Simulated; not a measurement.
# Charge state 0 of Cs_Al in AlN (P6_3mc), part 2 of 2

One charge state (0) of a substitutional impurity in AlN (P6_3mc), run in a cell of 72 host atoms with 1 Al taken out and 1 Cs put in.

Plane-wave PAW DFT, r2SCAN; relaxation and single points of a defect supercell.

So far: Set-up; Geometry, r2SCAN.

### 2. Geometry, r2SCAN (continued)

Level of this step: plane-wave PAW DFT, r2SCAN; relaxation of all atoms of a defect supercell; PAW set soft_1.

Step by step:

| step | energy less that of the first step (eV) | largest force component (eV/Å) |
| --- | --- | --- |
| 1 | 0.0000 | 12.5244 |
| 2 | -7.8787 | 6.0043 |
| 3 | -11.7009 | 2.4127 |
| 4 | -12.9216 | 1.0102 |
| 5 | -13.1305 | 0.7703 |
| 6 | -13.2737 | 0.4997 |
| 7 | -13.0770 | 1.0876 |
| 8 | -13.3251 | 0.1888 |
| 9 | -13.3293 | 0.0723 |
| 10 | -13.3300 | 0.0206 |
| 11 | -13.3287 | 0.0682 |
| 12 | -13.3303 | 0.0132 |

Relaxation steps 7, 11 were tried and not accepted.

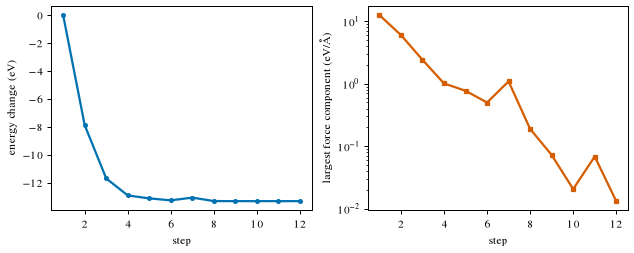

Energy and largest force along the relaxation.

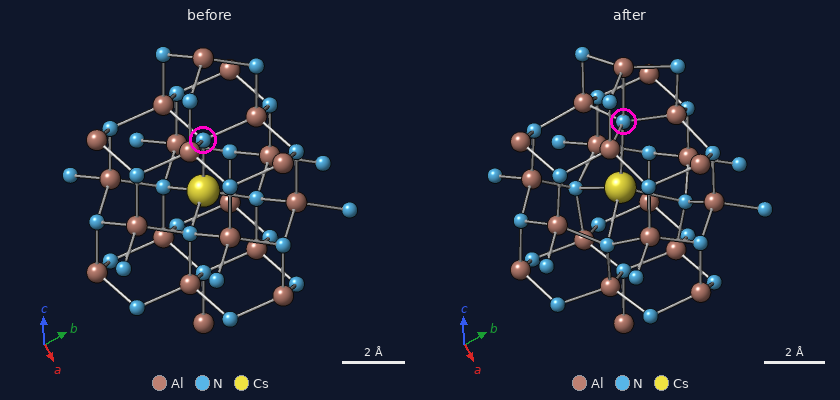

Before and after: the atoms that start within 5 Å of the centre. N40, which moves most, is ringed if it is among them.

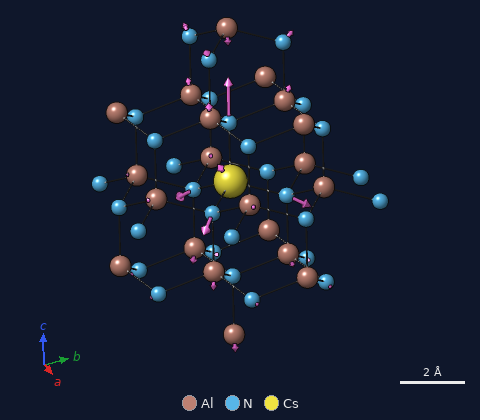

Displacements in the relaxation from the typed sites near the centre, exaggerated, the mean shift taken out; the longest in the cell stands for 0.78 Å.

The atoms that moved most (Å, from the sites as typed, ahead of the random displacement, the mean shift of all atoms taken out):

| atom | dx | dy | dz | length |
| --- | --- | --- | --- | --- |
| N40 | 0.001 | 0.004 | 0.782 | 0.782 |
| N35 | 0.404 | -0.230 | -0.239 | 0.523 |
| N11 | -0.380 | -0.207 | -0.231 | 0.490 |
| N43 | -0.010 | 0.375 | -0.206 | 0.428 |
| Cs34 | 0.041 | -0.113 | 0.167 | 0.206 |
| Al33 | 0.036 | -0.017 | -0.193 | 0.197 |
| Al38 | -0.003 | 0.011 | -0.192 | 0.193 |
| Al37 | 0.049 | -0.024 | 0.180 | 0.188 |

The largest force component ends at 0.0132 eV/Å, within the tolerance of 0.02 eV/Å. The energy fell by 13.33 eV, counted from the randomly displaced start.

Neighbours of Cs34 at the end:

| atom | distance (Å) |
| --- | --- |
| N35 | 2.385 |
| N11 | 2.419 |
| N43 | 2.476 |
| N40 | 2.518 |
| Al37 | 3.058 |
| Al26 | 3.065 |
| Al2 | 3.094 |
| Al13 | 3.095 |
| Al58 | 3.142 |

### 3. Levels and charges at this geometry

Defect states can disperse in a cell of this size, so the energy is taken again at a 2×2×2 shifted mesh, on the relaxed structure. This run also reports how far each state near the gap is spread, and the spin density at the nuclei.

The sampling is now a 2×2×2 shifted mesh.

q0_M2.point/input.yaml reads:

```yaml
crystal:
  checkpoint: "../q0_M2.relax.run"
  host: checkpoint
basis:
  ecutwfc: 500
  xc_grid: 2
hamiltonian:
  xc: r2scan
  pseudopotentials: { kind: paw, paw: { folder: soft_1 } }
kpoints:
  mp_grid: { grid: [2, 2, 2], shift: [0.5, 0.5, 0.5] }
magnetization:
  spin_polarized: true
  initial_magnetization: 2
  spin_locking: { lock_magnetization: hard }
scf:
  occupations: { method: fermi_dirac, width: 0.01 }
  max_iter: 80
output:
  forces: true
  eigenvalues: true
  charged_corrections:
    epsilon: [4.49, 4.49, 4.72]
    static_epsilon: [8.15, 8.15, 9.65]
    defect_position: [0.444444, 0.555556, 0.499602]
  eigenstates: { localisation: true }
  populations: true
  efg: {}
  band_densities: [{ bands: [v1, v1] }, { bands: [c1, c1] }]
  write_density: true
  write_potential: true
  volumetric_format: npy
checkpoint:
  read: "../q0_M2.relax.run"
  write: "../q0_M2.point.run"
  compress: false
  write_wavefunctions: false
  write_every: 100000
```

Launch:

```console
$ dft run input.yaml --threads 4 --pin off --max-ram 15073MiB --backend cpu --events-out ev --progress --plain --runs-dir out
```

Numbers of over 12 decimals in the logs are rounded to 6 here.

The log of the run:

```text
[...]
crystal.checkpoint: the structure is that of <dir>, a `relax` run, at its step 12: its result, under r2scan at a charge of 0 e; 72 atoms read, 0 with a starting moment; crystal.structure_sha256 for this input is
Cs: output.efg is read without spin–orbit coupling, which moves field gradients at and beside such atoms by some per cent and up to a factor of two; PAW files take it under magnetization.noncollinear and magnetization.spin_orbit
[...]
Crystal: 72 atoms, lattice volume = 748.907 Å³
Basis set: ecut = 500 eV, 18913 PW (Γ), exchange–correlation on 144×144×150 points (8 copies of the dense FFT grid, shifted against one another)
Bands: 220, of which v1, the nominal top of the filled ones, is band 147 counted from 1 (146 counted from 0)
Symmetry: 1 space group operations
[...]
k-points: 4 of 8 (time reversal used)
[...]
Stability of the state it starts from, as read at its close in the collinear treatment: not read, because the mixer in use, unlike msr1, does not test its closes by its own steps (another_mixer); its run was given moments
Starting moments: Σ|m| = 2 μB on 72 of 72 sites; this step starts from the density that it was given
[...]
SCF iter  12: F=-38558.737682 eV  HF=-38558.737682 eV  |F-HF|=1.87e-8  |Δ(HF+E_count)|=   1.74e-8  Δρ=1.16e-6 (↑1.05e-6 ↓1.16e-6)  dr2=1.89e-8  dr2_τ=2.20e-10  dr2_m=1.38e-9  M=2.000 μB ∫|m|=2.210 μB  ethr=3.40e-11  ⟨swp⟩=8.0  Hψ=9149  notcnv=0
SCF 1 converged in 12 iterations: F = -38558.737682 eV  dr2 = 1.89e-8
[...]
this state was not tested for a lower state beside it, because the mixer in use, unlike msr1, does not test its closes by its own steps (another_mixer; see scf.mixing.algorithm and scf.lower_state_search)
SCF converged after 12 iterations
Magnetization: 2.0000 μB (148.0000 up, 146.0000 down)
Absolute magnetization: 2.2104 μB (∫|ρ↑−ρ↓|, with the PAW one-centre terms)
[...]
Per-site moments (μB) at R_I (Å): [(7.994051873218437e-5, 0.769821), (-0.00163543, 0.759285), (0.00108172, 0.776293), [... 69 left out ...]
Free energy (F): -38558.737682 eV
[...]
Internal energy: -38558.737682 eV  (E = F + TS)
E sigma→0 (E₀):  -38558.737682 eV
Fermi energy:    8.624739 (↑ 10.462535, ↓ 8.624739) eV
[...]
--- Forces (eV/Å), atoms counted from 1 ---
  atom   1  Al     0.03122916    -0.03042907    -0.01768203
  atom   2  Al    -0.05575827    -0.06804223    -0.00459266
  [... 7 atoms left out ...]
  atom  10  Al    -0.08552056     0.11297543     0.04912473
  atom  11  N      0.00336862    -0.17236711     0.10433878
  [... 22 atoms left out ...]
  atom  34  Cs    -0.18140888    -0.01453527    -0.26775882
  atom  35  N      0.05577359    -0.04428151    -0.00180705
  atom  36  N     -0.06639476    -0.00464884     0.01964590
  [... 3 atoms left out ...]
  atom  40  N     -0.05452053     0.04401158     0.09989303
  [... 1 atom left out ...]
  atom  42  Al     0.04499181    -0.00747203    -0.03074511
  atom  43  N      0.19160075     0.10981134     0.14554861
  [... 22 atoms left out ...]
  atom  66  Al    -0.15351454     0.04717587    -0.10177587
  [... 6 atoms left out ...]
  max |Σ_I F_I| component: 5.75e-3 eV/Å
--- PAW observables at the nuclei: V_zz in 10²¹ V/m², potentials from the cell's mean, atoms counted from 1 ---
  [... 2 lines on atoms farther from the defect left out ...]
  atom   2  Al V_zz =    -1.469785   η = 0.1027   by run symmetry: allowed
            electrostatic potential = -1231.436775 V   contact ρ = 10108.455288 e/Å³   contact ρ_s (e/Å³): all electrons -0.133225, valence -0.127987
  [... 14 lines on atoms farther from the defect left out ...]
  atom  10  Al V_zz =    -1.384929   η = 0.1346   by run symmetry: allowed
[...]
atom  11  N  V_zz =    +6.391134   η = 0.0438   by run symmetry: allowed
[...]
atom  34  Cs V_zz =   -20.709630   η = 0.7750   by run symmetry: allowed
[...]
atom  35  N  V_zz =    +7.081570   η = 0.0480   by run symmetry: allowed
[...]
atom  36  N  V_zz =    -0.209906   η = 0.6315   by run symmetry: allowed
[...]
atom  40  N  V_zz =    -2.389489   η = 0.0866   by run symmetry: allowed
[...]
atom  42  Al V_zz =    -1.711371   η = 0.7132   by run symmetry: allowed
[...]
atom  43  N  V_zz =    +0.634540   η = 0.5731   by run symmetry: allowed
[...]
atom  66  Al V_zz =    -1.617397   η = 0.7157   by run symmetry: allowed
[...]
--- Band table (eV; the first three rows and the last of 8) ---
[...]
[... further k-points left out ...]
--- Löwdin populations: 72 sites ---
  site symbol       q [e]    m [muB]
     0     Al      1.8557    -0.0001
     1     Al      1.9093    -0.0186
  [... 7 atoms left out ...]
     9     Al      1.8996    -0.0142
    10      N      5.9128     0.6480
  [... 22 atoms left out ...]
    33     Cs      7.5835     0.1586
    34      N      5.8886     0.7040
    35      N      6.0480     0.0134
  [... 3 atoms left out ...]
    39      N      6.1305     0.0606
  [... 1 atom left out ...]
    41     Al      1.9006    -0.0056
    42      N      6.0967     0.2270
  [... 22 atoms left out ...]
    65     Al      1.9040    -0.0071
  [... 6 atoms left out ...]
  spilling = 0.008953 (of n_electrons = 294.000000)
--- Band densities, each state counted as filled ---
  window                                       electrons  max residual (eV)  cut levels
  bands: [v1, v1]                    1.000000 + 1.000000             4.4e-4           0
  bands: [c1, c1]                    1.000000 + 1.000000             4.9e-4           0
```

Elapsed: 4.1 min, on 4 threads of Arm Neoverse V1, shared host; peak memory 4.6 GiB.

Under r2SCAN at a 2×2×2 shifted mesh the largest force component on this structure is 0.27 eV/Å, so it isn't at rest in these settings.

States next to the filling edge at the first k-point, on the run's own zero (eigenstates.tsv). The participation number counts the atoms that a state is spread over, of 72; bands count from 0.

| spin | band | energy (eV) | occupation | participation | largest share on | share |
| --- | --- | --- | --- | --- | --- | --- |
| down | 140 | 6.917 | 1.00 | 32.5 | N43 | 0.07 |
| down | 141 | 6.939 | 1.00 | 37.0 | N40 | 0.06 |
| down | 142 | 7.022 | 1.00 | 28.7 | N39 | 0.09 |
| down | 143 | 7.086 | 1.00 | 22.9 | N36 | 0.13 |
| down | 144 | 7.985 | 1.00 | 5.1 | N40 | 0.42 |
| down | 145 | 8.406 | 1.00 | 4.6 | N43 | 0.42 |
| down | 146 | 8.985 | 0.00 | 6.1 | N11 | 0.32 |
| down | 147 | 9.190 | 0.00 | 4.2 | N35 | 0.44 |
| down | 148 | 13.084 | 0.00 | 44.9 | Cs34 | 0.06 |
| down | 149 | 13.238 | 0.00 | 53.7 | Cs34 | 0.04 |
| down | 150 | 13.318 | 0.00 | 57.3 | Al53 | 0.04 |
| up | 142 | 6.942 | 1.00 | 27.5 | N39 | 0.10 |
| up | 143 | 6.980 | 1.00 | 35.1 | N47 | 0.06 |
| up | 144 | 7.099 | 1.00 | 18.9 | N43 | 0.11 |
| up | 145 | 7.322 | 1.00 | 10.1 | N11 | 0.22 |
| up | 146 | 7.934 | 1.00 | 7.1 | N40 | 0.26 |
| up | 147 | 8.168 | 1.00 | 6.1 | N43 | 0.33 |
| up | 148 | 13.057 | 0.00 | 41.7 | Cs34 | 0.07 |
| up | 149 | 13.213 | 0.00 | 53.5 | Cs34 | 0.04 |
| up | 150 | 13.292 | 0.00 | 57.7 | Cs34 | 0.04 |
| up | 151 | 13.343 | 0.00 | 55.2 | Cs34 | 0.04 |
| up | 152 | 13.475 | 0.00 | 61.0 | Cs34 | 0.05 |

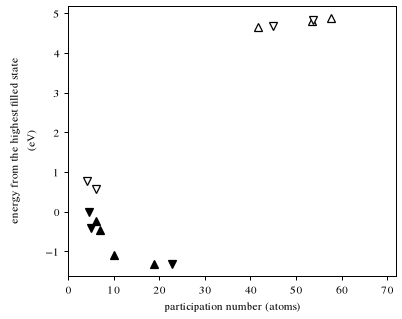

States next to the filling edge at the first k-point: energy against spread. Filled marks are occupied, open marks empty; triangles up and down are the spins.

Under r2SCAN at the first k-point of a 2×2×2 shifted mesh, the highest filled state is spin down, spread over 5 of 72 atoms, and the lowest empty one, 0.58 eV above it, is spin down, spread over 6 of 72 atoms.

Löwdin populations of the atoms near the centre, and their excess over far atoms of the same element, which can also hold differences between inequivalent host sites (the log counts sites from 0):

| atom | distance from the centre (Å) | electrons | excess |
| --- | --- | --- | --- |
| Cs34 | 0.20 | 7.584 | - |
| N43 | 2.31 | 6.097 | 0.024 |
| N11 | 2.37 | 5.913 | -0.160 |
| N35 | 2.41 | 5.889 | -0.184 |
| N40 | 2.68 | 6.130 | 0.057 |
| N36 | 3.11 | 6.048 | -0.025 |
| Al42 | 3.13 | 1.901 | 0.043 |
| Al66 | 3.14 | 1.904 | 0.046 |

The largest moments in the atoms' spheres: N35 0.49, N11 0.45, N43 0.16, Cs34 0.13, N59 0.07, N51 0.06 μB.

Contact couplings A = (2/3) μ0 ge μB gN μN ρs / (2S h), for each element's most abundant magnetic isotope:

| atom | isotope | distance from the centre (Å) | contact spin density (e/Å³) | A (MHz) |
| --- | --- | --- | --- | --- |
| Cs34 | 133Cs | 0.20 | 6.94 | 303.4 |
| N35 | 14N | 2.41 | 0.659 | 15.8 |
| N11 | 14N | 2.37 | 0.599 | 14.3 |
| Al2 | 27Al | 3.16 | -0.133 | -11.5 |
| Al26 | 27Al | 3.18 | -0.131 | -11.3 |
| Al58 | 27Al | 3.18 | -0.105 | -9.1 |
| Al9 | 27Al | 3.23 | -0.0966 | -8.3 |
| Al10 | 27Al | 3.16 | -0.0964 | -8.3 |
| Al33 | 27Al | 3.25 | -0.0954 | -8.2 |
| N43 | 14N | 2.31 | 0.183 | 4.4 |

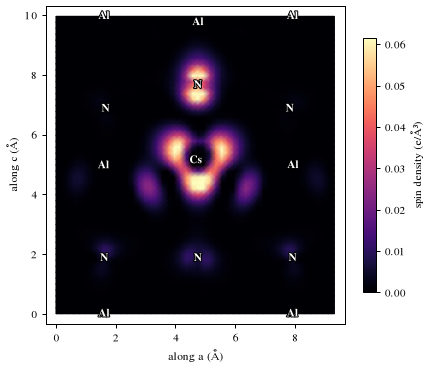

Spin density in the ac plane at fractional y = 0.556, through the centre, with atoms of Al and N and Cs within 0.45 Å of it.

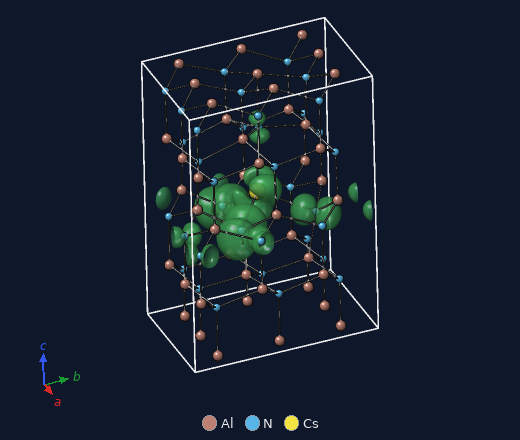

Surface of spin density = 0.032 e/Å³, which holds about 70 % of the integral of its size.

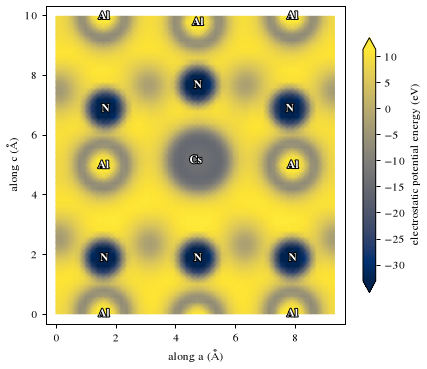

Electrostatic potential energy in the ac plane at fractional y = 0.556, through the centre, with atoms of Al and N and Cs within 0.45 Å of it. With pseudopotentials it is smooth inside the atoms' cores, unlike the true potential.

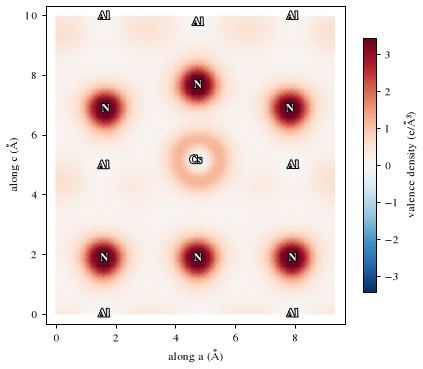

Valence density in the ac plane at fractional y = 0.556, through the centre, with atoms of Al and N and Cs within 0.45 Å of it. It is the smooth field of the valence electrons, not physical close to the nuclei.

From the caveats of place-levels on the r2SCAN run of this state at a 2×2×2 shifted mesh, each cut to its opening words:

- charge 0 (2 μB): its alignment with the host at atomic sites is doubtful: the mean over the far sites moves by -0.0655 eV from their farther parts to their nearer, more than [...]
- charge 0 (2 μB): its displacements don't fall off away from the defect: farther atoms stand 0.039 Å off the host's places
- charge 0 (2 μB): flagged: stability check not made

### 4. Outcome

```
charge                                                                 : 0
total moment                                                           : 2.00 μB, locked in the input
energy gained in the first finished relaxation of this state as set up : 13.33 eV, from the randomly displaced start
largest displacement from the ideal sites                              : 0.78 Å
neighbours of Cs34                                                     : N 2.39, N 2.42, N 2.48, N 2.52, Al 3.06, Al 3.07, Al 3.09, Al 3.10 Å
move of Cs34 off its site                                              : 0.21 Å
highest filled state at the first k-point                              : spin down, spread over 5 of 72 atoms
lowest empty state at the first k-point                                : 0.58 eV above it, spin down, spread over 6 of 72 atoms
largest moment in an atom's sphere                                     : 0.49 μB on N35; 1 other comes within a tenth of that
```

**Reading.** At charge 0 the cell relaxes by 13.33 eV from its start (a figure that depends in part on that start) in its first finished relaxation; after the last one (r2SCAN) atoms stand up to 0.78 Å from the ideal sites; at the first k-point the highest filled state is spread over 5 of 72 atoms and the lowest empty one lies 0.58 eV above it. place-levels (r2SCAN) holds charge 0 at 2 μB (lowest) and 0 μB (0.36 eV over the lowest), and puts (+1/0) at 1.03 eV and (0/−1) at 1.74 eV above the valence top, with a gap of 4.88 eV. The energy fell by 13.330 eV from the randomly displaced start; against the sites as typed, N40 ends farthest off, by 0.78 Å, once the mean shift is taken out. Keep in mind: r2SCAN makes the gap too small and tends to spread out bound carriers; spin–orbit coupling, which can matter with heavy atoms, is left out; force components of up to 0.27 eV/Å remain in a run at the final settings.

[Logs are printed without paths, hosts, clocks, repeated set-up lines and the standing remarks that a program may print on its own settings, such as how far it seeks lower states.]

[Hosts, paths, dates, database ids (printed as entryN), source tags and the programs' standing remarks are cut or masked in the printed files.]

[A defect's name tells the site on which it was built; relaxed atoms can leave that site.]

[For some hosts the program warned that the k-mesh of the response run may be too coarse for force constants and the static dielectric constant; such warnings are not shown here.]
